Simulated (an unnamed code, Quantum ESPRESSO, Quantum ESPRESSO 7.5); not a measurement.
**Au(111) under a row of overlayers**

Which overlayers raise and which lower the work function of Au(111), and does electronegativity predict it?

Calculated with Quantum ESPRESSO 7.5; plane-wave DFT, PBE, GBRV ultrasoft pseudopotentials (geometry by the unnamed code with PAW datasets; geometry under PBE).

The experiments to compare with:

“Properties of real metallic surfaces: Effects of density functional semilocality and van der Waals nonlocality” (2017, arxiv:1702.08515) quotes from earlier work for Au (clean (111) face, which reconstructs): work function (clean (111) face, which reconstructs) 5.33 eV.

## Step 1: The starting structure

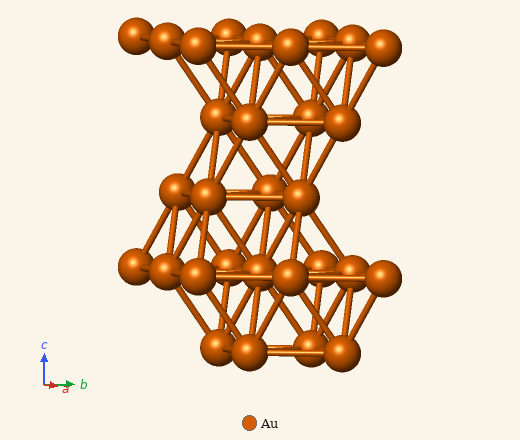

The starting structure, seen from the side, with the c axis up (gold orange). 2×2×1 cells are drawn. Some periodic images of atoms are drawn too.

The cell holds 5 atoms: 5 Au. Cell: a = 2.885 Å, b = 2.885 Å, c = 25.422 Å, α = 90.0°, β = 90.0°, γ = 60.0°. It derives from Au. Vacuum lies along c.

This is the clean slab. Each overlayer is one atom a surface cell, set on the fcc site and held there by symmetry.

## Step 2: Relaxation with the unnamed code, clean face

A relaxation in the unnamed code fixes the structure of this slab for the runs on it.

input.yaml

```yaml
crystal:
  lattice:
    - [2.8849956672, 0.0, 0.0]
    - [1.4424978336, 2.4984795376, 0.0]
    - [0.0, 0.0, 25.4223563932]
  atoms:
    - { symbol: Au, position: [0.6666666667, 0.6666666667, 0.3146836539] }
    - { symbol: Au, position: [0.0, 0.0, 0.4073418269] }
    - { symbol: Au, position: [0.3333333333, 0.3333333333, 0.5] }
    - { symbol: Au, position: [0.6666666667, 0.6666666667, 0.5926581731] }
    - { symbol: Au, position: [0.0, 0.0, 0.6853163461] }
kpoints:
  mp_grid: { grid: [12, 12, 1] }
hamiltonian:
  xc: pbe
scf:
  occupations: { method: fermi_dirac, width: 0.1 }
  convergence: { dr2_threshold: 1.0e-08 }
efield:
  axis: 3
  dipole_correction: true
  ramp_position: 0.97
  ramp_width: 0.04
relax:
  f_tol: 0.01
  constraints: [{ sites: [0, 1, 2] }]
output:
  write_potential: true
  write_density: true
  volumetric_format: npy
```

On the command line:

```sh
$ dft run input.yaml --threads 4 --pin off --max-ram 8192MiB --backend cpu --events-out ev --progress --plain --runs-dir out
```

Numbers of over 12 decimals in the logs are rounded to 6 here.

The log of the run:

```text
Engine: dft, x86_64-unknown-linux-gnu
Pseudopotentials: kind: paw
Pseudopotential: Au, paw, valence charge 19, recommended cutoff 420 eV (normal), Au.paw
Functional definition: PBE
  parameter kappa = 0.804
  parameter beta = 0.066725
  exchange = pbe_x(kappa = kappa, mu = beta*pi^2/3)
  correlation = pbe_c(beta = beta)
Crystal: 5 atoms, lattice volume = 183.247 Å³
Basis set: ecut = 420 eV, 3577 PW (Γ), exchange–correlation on 40×40×360 points (8 copies of the dense FFT grid, shifted against one another)
Bands: 57, of which v1, the nominal top of the filled ones, is band 48 counted from 1 (47 counted from 0)
Symmetry: 6 space group operations
k-points: 19 of 144 (time reversal used)
Non-local potential: Au, projectors of the file, l = 0: 3, l = 1: 2, l = 2: 2, l = 3: 1
PAW form: soft (Blöchl's): semilocal exchange-correlation on the pseudo side does not see the compensation charge
PAW one-centre angular grid: Au, 590 points (default); XC on 64 Gauss nodes
Initial density: superposition of atomic densities (neutral atoms: chi_scale 0, normalization atom), corrected by the library's trained network
Initial wavefunctions: pseudopotential atomic-orbital guess
Functional: x = pbe(κ = 0.804, μ = 0.219515), c = pbe(β = 0.066725)
SCF iter   1: F=—  HF=-65745.974523 eV  |F-HF|=—  |Δ(HF+E_count)|=         —  Δρ=3.56e-3  dr2=5.27e-1  ethr=1.77e-3  p=0.000 e·Å  D=7.89e-5 V/Å  ΔV_dip=-0.00 eV  dr2_dipole=3.68e-6  V_vac-E_F(+/−)=4.68/4.69 eV  ⟨swp⟩=8.4  Hψ=4542  notcnv=0  defer=18
efield: sawtooth ramp at fractional position 0.9700 (set: `efield.ramp_position`, or a place that a band, a saddle search or an elastic batch's reference lends), width 0.0400; the density the first Hamiltonian is built on has a dipole p = 0.000 e·Å; the dipole correction subtracts the counter field D = 7.89e-5 V/Å, which shifts the + side's vacuum level by -0.00 eV against the − side's; the planar-averaged density in the ramp window peaks in size at 9.1e-6 e/Å³
preconditioner: auto → LDOS  [metal: Δε(μ)=0.031 eV  Ē_g=9.196 eV  σ=0.100 eV  W_gap=0.08  n_scr=18 (ndim 8)  ℏωp=20.3 eV  f_vac=0.499  D(μ)=1.98/eV (n_scr^D=10)  β→1.0]
SCF iter   2: F=—  HF=-65745.956156 eV  |F-HF|=—  |Δ(HF+E_count)|=   1.84e-2  Δρ=2.46e-3  dr2=2.53e-2  ethr=5.54e-4  p=0.000 e·Å  D=3.61e-5 V/Å  ΔV_dip=-0.00 eV  dr2_dipole=6.20e-7  V_vac-E_F(+/−)=5.23/5.23 eV  ⟨swp⟩=2.2  Hψ=1402  notcnv=0  defer=41
SCF iter   3: F=—  HF=-65745.952846 eV  |F-HF|=—  |Δ(HF+E_count)|=   3.31e-3  Δρ=8.36e-4  dr2=3.40e-3  ethr=2.67e-5  p=-0.000 e·Å  D=-2.80e-5 V/Å  ΔV_dip=0.00 eV  dr2_dipole=5.09e-7  V_vac-E_F(+/−)=5.13/5.13 eV  ⟨swp⟩=2.5  Hψ=1892  notcnv=0  defer=41
SCF iter   4: F=—  HF=-65745.952357 eV  |F-HF|=—  |Δ(HF+E_count)|=   4.90e-4  Δρ=2.86e-4  dr2=4.85e-4  ethr=3.58e-6  p=0.000 e·Å  D=1.52e-5 V/Å  ΔV_dip=-0.00 eV  dr2_dipole=7.36e-9  V_vac-E_F(+/−)=5.17/5.17 eV  ⟨swp⟩=2.2  Hψ=1619  notcnv=0  defer=41
SCF iter   5: F=—  HF=-65745.952297 eV  |F-HF|=—  |Δ(HF+E_count)|=   6.01e-5  Δρ=8.05e-5  dr2=2.05e-5  ethr=5.10e-7  p=0.000 e·Å  D=1.69e-6 V/Å  ΔV_dip=-0.00 eV  dr2_dipole=1.43e-9  V_vac-E_F(+/−)=5.18/5.18 eV  ⟨swp⟩=2.3  Hψ=1640  notcnv=0  defer=41
SCF iter   6: F=—  HF=-65745.952301 eV  |F-HF|=—  |Δ(HF+E_count)|=   4.63e-6  Δρ=1.90e-5  dr2=1.35e-6  ethr=2.15e-8  p=0.000 e·Å  D=2.24e-6 V/Å  ΔV_dip=-0.00 eV  dr2_dipole=7.27e-12  V_vac-E_F(+/−)=5.18/5.18 eV  ⟨swp⟩=2.8  Hψ=2042  notcnv=0  defer=41
SCF iter   7: F=—  HF=-65745.952388 eV  |F-HF|=—  |Δ(HF+E_count)|=   8.72e-5  Δρ=5.40e-6  dr2=4.81e-8  ethr=1.42e-9  p=0.000 e·Å  D=1.65e-6 V/Å  ΔV_dip=-0.00 eV  dr2_dipole=6.97e-12  V_vac-E_F(+/−)=5.18/5.18 eV  ⟨swp⟩=2.3  Hψ=1587  notcnv=0  defer=39
SCF iter   8: F=-65745.952388 eV  HF=-65745.952388 eV  |F-HF|=1.18e-8  |Δ(HF+E_count)|=   5.31e-8  Δρ=1.68e-6  dr2=6.77e-9  ethr=1.05e-11  p=0.000 e·Å  D=8.62e-7 V/Å  ΔV_dip=-0.00 eV  dr2_dipole=2.61e-13  V_vac-E_F(+/−)=5.18/5.18 eV  ⟨swp⟩=10.3  Hψ=7717  notcnv=0
SCF 1 converged in 8 iterations: F = -65745.952388 eV  dr2 = 6.77e-9
  greatest PAW one-centre occupation: 1.000 electrons in one spin orbital (limit 2), on the Au atom at site 2 (counted from 0), in its partial waves of l = 0
relax step   1: F+E_penalty+E_count = -65745.95238841 eV  Δ(F+E_penalty+E_count) = +0.000e0 eV  max|allowed force component| = 5.053e-1 eV/Å  Δτ_max = 0.0000 Å  (8 SCF iters, accepted)
Initial density: handed on by an earlier stage of this run
Initial wavefunctions: those handed on with the density
iter 1 solved again at ethr=6.01e-5 eV; its pass at ethr=3.10e-3 eV (dr2=5.71e-2 eV) is discarded
SCF iter   1: F=—  HF=-65746.014086 eV  |F-HF|=—  |Δ(HF+E_count)|=         —  Δρ=5.31e-3  dr2=7.32e-2  ethr=6.01e-5  p=-0.000 e·Å  D=-2.07e-6 V/Å  ΔV_dip=0.00 eV  dr2_dipole=9.61e-3  V_vac-E_F(+/−)=5.21/5.21 eV  ⟨swp⟩=2.0  Hψ=4394  notcnv=0  defer=33
efield: sawtooth ramp at fractional position 0.9700 (set: `efield.ramp_position`, or a place that a band, a saddle search or an elastic batch's reference lends), width 0.0400; the density the first Hamiltonian is built on has a dipole p = -0.000 e·Å; the dipole correction subtracts the counter field D = -2.07e-6 V/Å, which shifts the + side's vacuum level by +0.00 eV against the − side's; the planar-averaged density in the ramp window peaks in size at 9.7e-6 e/Å³
eigensolver tolerance schedule calibrated: the retry pair's looser diagonalisation under-reported the residual by θ = 0.22 (0.13/decade); ethr = c·dr2/N_el runs at the constant in force after the calibration composes with the one it found (an armed cap, an earlier calibration), c = 6.0e-2
preconditioner: auto → LDOS  [metal: Δε(μ)=0.051 eV  Ē_g=9.210 eV  σ=0.100 eV  W_gap=0.13  n_scr=18 (ndim 8)  ℏωp=20.3 eV  f_vac=0.492  D(μ)=1.84/eV (n_scr^D=10)  β→1.0]
SCF iter   2: F=—  HF=-65746.021471 eV  |F-HF|=—  |Δ(HF+E_count)|=   7.39e-3  Δρ=4.15e-3  dr2=1.08e-1  ethr=4.66e-5  p=0.004 e·Å  D=3.55e-3 V/Å  ΔV_dip=-0.09 eV  dr2_dipole=8.99e-3  V_vac-E_F(+/−)=5.10/5.19 eV  ⟨swp⟩=2.9  Hψ=1887  notcnv=0  defer=33
SCF iter   3: F=—  HF=-65746.000078 eV  |F-HF|=—  |Δ(HF+E_count)|=   2.14e-2  Δρ=8.73e-4  dr2=3.67e-3  ethr=4.66e-5  p=-0.004 e·Å  D=-3.69e-3 V/Å  ΔV_dip=0.09 eV  dr2_dipole=5.06e-4  V_vac-E_F(+/−)=5.29/5.19 eV  ⟨swp⟩=2.4  Hψ=1783  notcnv=0  defer=33
SCF iter   4: F=—  HF=-65745.999715 eV  |F-HF|=—  |Δ(HF+E_count)|=   3.62e-4  Δρ=3.60e-4  dr2=5.74e-4  ethr=2.33e-6  p=-0.004 e·Å  D=-3.77e-3 V/Å  ΔV_dip=0.10 eV  dr2_dipole=3.27e-8  V_vac-E_F(+/−)=5.29/5.19 eV  ⟨swp⟩=2.9  Hψ=1914  notcnv=0  defer=34
[...]
SCF iter   2: F=—  HF=-65746.009240 eV  |F-HF|=—  |Δ(HF+E_count)|=   7.59e-4  Δρ=1.94e-3  dr2=2.00e-2  ethr=1.54e-5  p=-0.001 e·Å  D=-8.11e-4 V/Å  ΔV_dip=0.02 eV  dr2_dipole=4.32e-3  V_vac-E_F(+/−)=5.22/5.20 eV  ⟨swp⟩=2.6  Hψ=2069  notcnv=0  defer=42
SCF iter   3: F=—  HF=-65746.005459 eV  |F-HF|=—  |Δ(HF+E_count)|=   3.78e-3  Δρ=4.37e-4  dr2=7.12e-4  ethr=1.54e-5  p=-0.005 e·Å  D=-4.47e-3 V/Å  ΔV_dip=0.11 eV  dr2_dipole=7.41e-5  V_vac-E_F(+/−)=5.31/5.19 eV  ⟨swp⟩=2.1  Hψ=1665  notcnv=0  defer=42
SCF iter   4: F=—  HF=-65746.005347 eV  |F-HF|=—  |Δ(HF+E_count)|=   1.12e-4  Δρ=1.92e-4  dr2=1.26e-4  ethr=7.49e-7  p=-0.004 e·Å  D=-3.95e-3 V/Å  ΔV_dip=0.10 eV  dr2_dipole=1.47e-5  V_vac-E_F(+/−)=5.29/5.19 eV  ⟨swp⟩=3.1  Hψ=2030  notcnv=0  defer=42
SCF iter   5: F=—  HF=-65746.005319 eV  |F-HF|=—  |Δ(HF+E_count)|=   2.79e-5  Δρ=6.30e-5  dr2=1.35e-5  ethr=1.33e-7  p=-0.004 e·Å  D=-4.25e-3 V/Å  ΔV_dip=0.11 eV  dr2_dipole=1.11e-6  V_vac-E_F(+/−)=5.30/5.19 eV  ⟨swp⟩=2.1  Hψ=1479  notcnv=0  defer=42
SCF iter   6: F=—  HF=-65746.005332 eV  |F-HF|=—  |Δ(HF+E_count)|=   1.27e-5  Δρ=1.22e-5  dr2=7.95e-7  ethr=1.42e-8  p=-0.004 e·Å  D=-4.32e-3 V/Å  ΔV_dip=0.11 eV  dr2_dipole=1.01e-7  V_vac-E_F(+/−)=5.30/5.19 eV  ⟨swp⟩=2.1  Hψ=1608  notcnv=0  defer=42
SCF iter   7: F=—  HF=-65746.005431 eV  |F-HF|=—  |Δ(HF+E_count)|=   9.95e-5  Δρ=3.45e-6  dr2=2.23e-8  ethr=8.37e-10  p=-0.004 e·Å  D=-4.34e-3 V/Å  ΔV_dip=0.11 eV  dr2_dipole=4.12e-10  V_vac-E_F(+/−)=5.30/5.19 eV  ⟨swp⟩=2.4  Hψ=1663  notcnv=0  defer=42
SCF iter   8: F=-65746.005431 eV  HF=-65746.005431 eV  |F-HF|=6.85e-9  |Δ(HF+E_count)|=   3.08e-8  Δρ=9.75e-7  dr2=1.70e-9  ethr=1.05e-11  p=-0.004 e·Å  D=-4.34e-3 V/Å  ΔV_dip=0.11 eV  dr2_dipole=1.87e-10  V_vac-E_F(+/−)=5.30/5.19 eV  ⟨swp⟩=10.3  Hψ=7622  notcnv=0
SCF 3 converged in 8 iterations: F = -65746.005431 eV  dr2 = 1.70e-9
relax step   3: F+E_penalty+E_count = -65746.00543134 eV  Δ(F+E_penalty+E_count) = -5.748e-3 eV  max|allowed force component| = 3.551e-2 eV/Å  Δτ_max = 0.0666 Å  (8 SCF iters, accepted)
SCF iter   1: F=—  HF=-65746.005481 eV  |F-HF|=—  |Δ(HF+E_count)|=         —  Δρ=1.69e-4  dr2=1.80e-4  ethr=6.93e-7  p=-0.004 e·Å  D=-4.34e-3 V/Å  ΔV_dip=0.11 eV  dr2_dipole=6.56e-5  V_vac-E_F(+/−)=5.30/5.19 eV  ⟨swp⟩=3.2  Hψ=2387  notcnv=0  defer=42
efield: sawtooth ramp at fractional position 0.9700 (set: `efield.ramp_position`, or a place that a band, a saddle search or an elastic batch's reference lends), width 0.0400; the density the first Hamiltonian is built on has a dipole p = -0.004 e·Å; the dipole correction subtracts the counter field D = -4.34e-3 V/Å, which shifts the + side's vacuum level by +0.11 eV against the − side's; the planar-averaged density in the ramp window peaks in size at 9.2e-6 e/Å³
preconditioner: auto → LDOS  [metal: Δε(μ)=0.035 eV  Ē_g=9.183 eV  σ=0.100 eV  W_gap=0.09  n_scr=18 (ndim 8)  ℏωp=20.3 eV  f_vac=0.489  D(μ)=1.87/eV (n_scr^D=10)  β→1.0]
SCF iter   2: F=—  HF=-65746.005481 eV  |F-HF|=—  |Δ(HF+E_count)|=   1.29e-7  Δρ=1.16e-4  dr2=8.26e-5  ethr=1.89e-7  p=-0.005 e·Å  D=-4.55e-3 V/Å  ΔV_dip=0.12 eV  dr2_dipole=9.20e-6  V_vac-E_F(+/−)=5.31/5.19 eV  ⟨swp⟩=2.2  Hψ=1923  notcnv=0  defer=42
SCF iter   3: F=—  HF=-65746.005467 eV  |F-HF|=—  |Δ(HF+E_count)|=   1.36e-5  Δρ=3.49e-5  dr2=6.14e-6  ethr=8.69e-8  p=-0.005 e·Å  D=-4.49e-3 V/Å  ΔV_dip=0.11 eV  dr2_dipole=9.11e-8  V_vac-E_F(+/−)=5.31/5.19 eV  ⟨swp⟩=2.1  Hψ=1709  notcnv=0  defer=42
SCF iter   4: F=—  HF=-65746.005543 eV  |F-HF|=—  |Δ(HF+E_count)|=   7.61e-5  Δρ=7.31e-6  dr2=1.58e-7  ethr=6.46e-9  p=-0.005 e·Å  D=-4.47e-3 V/Å  ΔV_dip=0.11 eV  dr2_dipole=3.10e-8  V_vac-E_F(+/−)=5.31/5.19 eV  ⟨swp⟩=3.1  Hψ=1902  notcnv=0  defer=42
SCF iter   5: F=—  HF=-65746.005543 eV  |F-HF|=—  |Δ(HF+E_count)|=   4.33e-8  Δρ=2.37e-6  dr2=1.28e-8  ethr=1.67e-10  p=-0.005 e·Å  D=-4.48e-3 V/Å  ΔV_dip=0.11 eV  dr2_dipole=1.17e-10  V_vac-E_F(+/−)=5.31/5.19 eV  ⟨swp⟩=2.1  Hψ=1709  notcnv=0  defer=42
SCF iter   6: F=-65746.005543 eV  HF=-65746.005543 eV  |F-HF|=4.50e-9  |Δ(HF+E_count)|=   1.25e-8  Δρ=7.84e-7  dr2=1.73e-9  ethr=1.05e-11  p=-0.005 e·Å  D=-4.47e-3 V/Å  ΔV_dip=0.11 eV  dr2_dipole=2.19e-10  V_vac-E_F(+/−)=5.31/5.19 eV  ⟨swp⟩=9.7  Hψ=7142  notcnv=0
SCF 4 converged in 6 iterations: F = -65746.005543 eV  dr2 = 1.73e-9
relax step   4: F+E_penalty+E_count = -65746.00554332 eV  Δ(F+E_penalty+E_count) = -1.120e-4 eV  max|allowed force component| = 1.709e-3 eV/Å  Δτ_max = 0.0063 Å  (6 SCF iters, accepted)
NSCF: frozen V_eff on 19 k-points
the band table was solved once a step of the walk had ended and its energy, with any forces and stress, was formed, with the checks that follow a solve (5651 applications of the Hamiltonian). They found nothing against the state; the energy, forces and stress were not computed again (output.eigenvalues in the input reference)
WARN: The output density's exchange-correlation potential varies sharply where the density is thin. Do not read a vacuum level from v_tot or v_xc, or from such a field of the output density. On a cell that repeats whose density bears no net charge and no dipole along the vacuum's axis use v_es (v_loc + v_h of the components); under efield.dipole_correction with no amplitude use v_es + v_field, which holds any externa [...]
SCF converged after 6 iterations
Free energy (F): -65746.005543 eV
Harris-Foulkes:  -65746.005543 eV  (|F-HF|=4.50e-9)
Internal energy: -65745.947441 eV  (E = F + TS)
E sigma→0 (E₀):  -65745.976492 eV
Entropy (-TS):   -0.058103 eV (-11.621 meV/atom)
Fermi energy:    6.720432 eV
Dipole field:    D = -0.004453 V/Å  (p = -0.004509 e·Å, saw-weighted, corrected)
Work function:   Φ+ = 5.3065 eV   Φ− = 5.1933 eV
Levels:          The Fermi level and band energies are counted from a zero that moves with the ramp; work functions are not
--- Per-component energies (eV) ---
  E_band       = -2326.216745
  E_kinetic    = 3022.034476
  E_local      = -144213.227045  (includes V_loc(G=0)·N_el)
  E_nonlocal   = 371.613605
  E_hartree    = 70837.656980
  E_xc         = -1138.141994
  E_vxc        = -1373.438812  (∫ρ·V_xc dr)
  E_paw        = -48533.996622  (= ΣΔE_a)
  E_vpaw       = -1808.661093  (= ΣTr[D̂ρ^β])
  E_aug_tail   = 0.007272  (compensation charges beyond the density's cutoff)
  E_efield     = 0.000010  (sawtooth field / dipole correction)
  E_vefield    = 0.138680  (∫n·V_field dr)
  E_ewald      = 53908.105877
  E_smearing   = -0.058103  (= −TS)
  E_closure    = 0.000000  (closes the sum)
  Σ components = -65746.005543   (vs F -65746.005543, Δ=0.00e0)
--- Forces (eV/Å), atoms counted from 1 ---
  atom   1  Au     0.00000000     0.00000000    -0.50570261
  atom   2  Au     0.00000000    -0.00000000     0.14486907
  atom   3  Au     0.00000000     0.00000000     0.36127714
  atom   4  Au     0.00000000     0.00000000    -0.00170884
  atom   5  Au     0.00000000    -0.00000000     0.00126601
  max |Σ_I F_I| component: 7.73e-7 eV/Å
--- Band table (eV; the first three rows and the last of 19) ---
  k-point 0: bands = [... 44 lower, 4.2022, 4.6146, 4.6146, 4.7784, 4.7784, 5.7832, 6.7348, 10.9258, ... 5 higher]
  k-point 1: bands = [... 44 lower, 4.2253, 4.3628, 4.6103, 4.7839, 4.7950, 6.2175, 7.3576, 11.0266, ... 5 higher]
  k-point 2: bands = [... 44 lower, 4.1768, 4.3541, 4.5944, 4.7983, 5.3494, 6.9596, 8.6113, 11.3597, ... 5 higher]
  k-point 18: bands = [... 44 lower, 4.6608, 9.6065, 9.6129, 9.6571, 10.1843, 10.2605, 11.3922, 11.8341, ... 5 higher]
--- Relaxed structure (4 steps of the walk, 4 accepted, 0 SCFs on fresh bases) ---
  F+E_penalty+E_count = -65746.00554332 eV   max|allowed force component| = 1.709e-3 eV/Å
  atoms:
    - { symbol: Au, position: [0.666667, 0.666667, 0.3146836539] }
    - { symbol: Au, position: [0.0, 0.0, 0.407342] }
    - { symbol: Au, position: [0.333333, 0.333333, 0.5] }
    - { symbol: Au, position: [0.666667, 0.666667, 0.596717] }
    - { symbol: Au, position: [-1.959558431260311e-18, 3.919116862520622e-18, 0.695724] }
```

Wall time 13 s (4 threads of Intel Xeon 6975P-C (Granite Rapids), shared host); peak memory 0.71 GiB; 50 s of CPU time.

Relaxation path:

```csv
step,energy less that of the first step (eV),largest force component (eV/Å)
1,0.0000,0.5053
2,-0.0473,0.2017
3,-0.0530,0.0355
4,-0.0532,0.0017
```

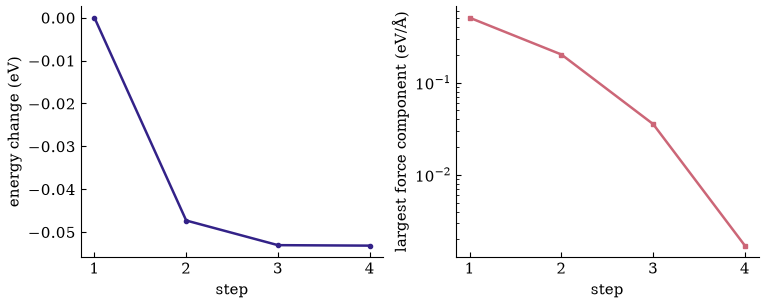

Energy and largest force along the relaxation.

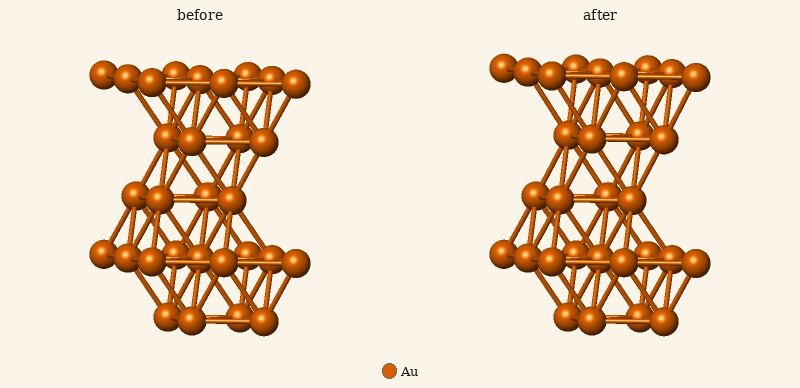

The structure before and after the relaxation, drawn at the same scale.

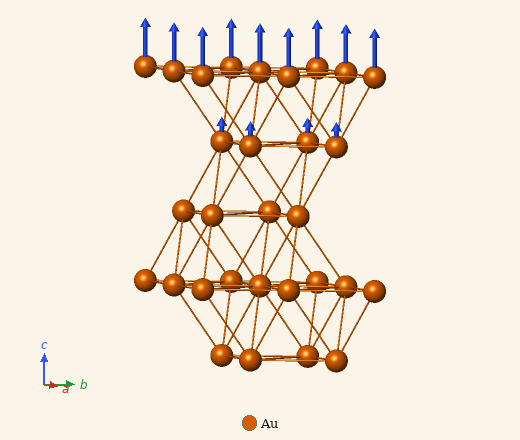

Displacements in the relaxation, exaggerated; the longest in the cell stands for 0.26 Å. 2×2×1 cells are drawn. Some periodic images of atoms are drawn too.

The atoms that moved most (Å):

```csv
atom,dx,dy,dz,length
Au5,0.000,0.000,0.265,0.265
Au4,0.000,0.000,0.103,0.103
```

Final coordinates:

```xyz
5
Lattice="2.8850 0.0000 0.0000 1.4425 2.4985 0.0000 0.0000 0.0000 25.4224" Properties=species:S:1:pos:R:3
Au    2.8850    1.6657    8.0000
Au    0.0000    0.0000   10.3556
Au    1.4425    0.8328   12.7112
Au    2.8850    1.6657   15.1700
Au    0.0000    0.0000   17.6869
```

The relaxation lowers the energy by 11 meV an atom. Held were the atoms numbered 1, 2 and 3; the forces quoted are those on the free ones.

Read from the output:

* free energy: -65746.0055 eV
* energy at zero smearing: -65745.9765 eV
* smearing term TS: 0.05810 eV
* Fermi energy: 6.720 eV
* symmetry operations: 6
* work function of the upper face: 5.306 eV
* work function of the lower face: 5.193 eV
* dipole along the normal: -0.004509 e·Å

(Continued in part 2 of 9.)

[Logs are printed without paths, hosts, clocks, repeated set-up lines and the standing remarks that a program may print on its own settings, such as how far it seeks lower states.]

[Hosts, paths, dates, database ids (printed as entryN), source tags and the programs' standing remarks are cut or masked in the printed files.]

[Maps of the electrostatic potential energy from the unnamed code leave out the sawtooth potential of an applied field or a dipole correction, so their vacuum need not be flat; planar profiles and work functions include it.]
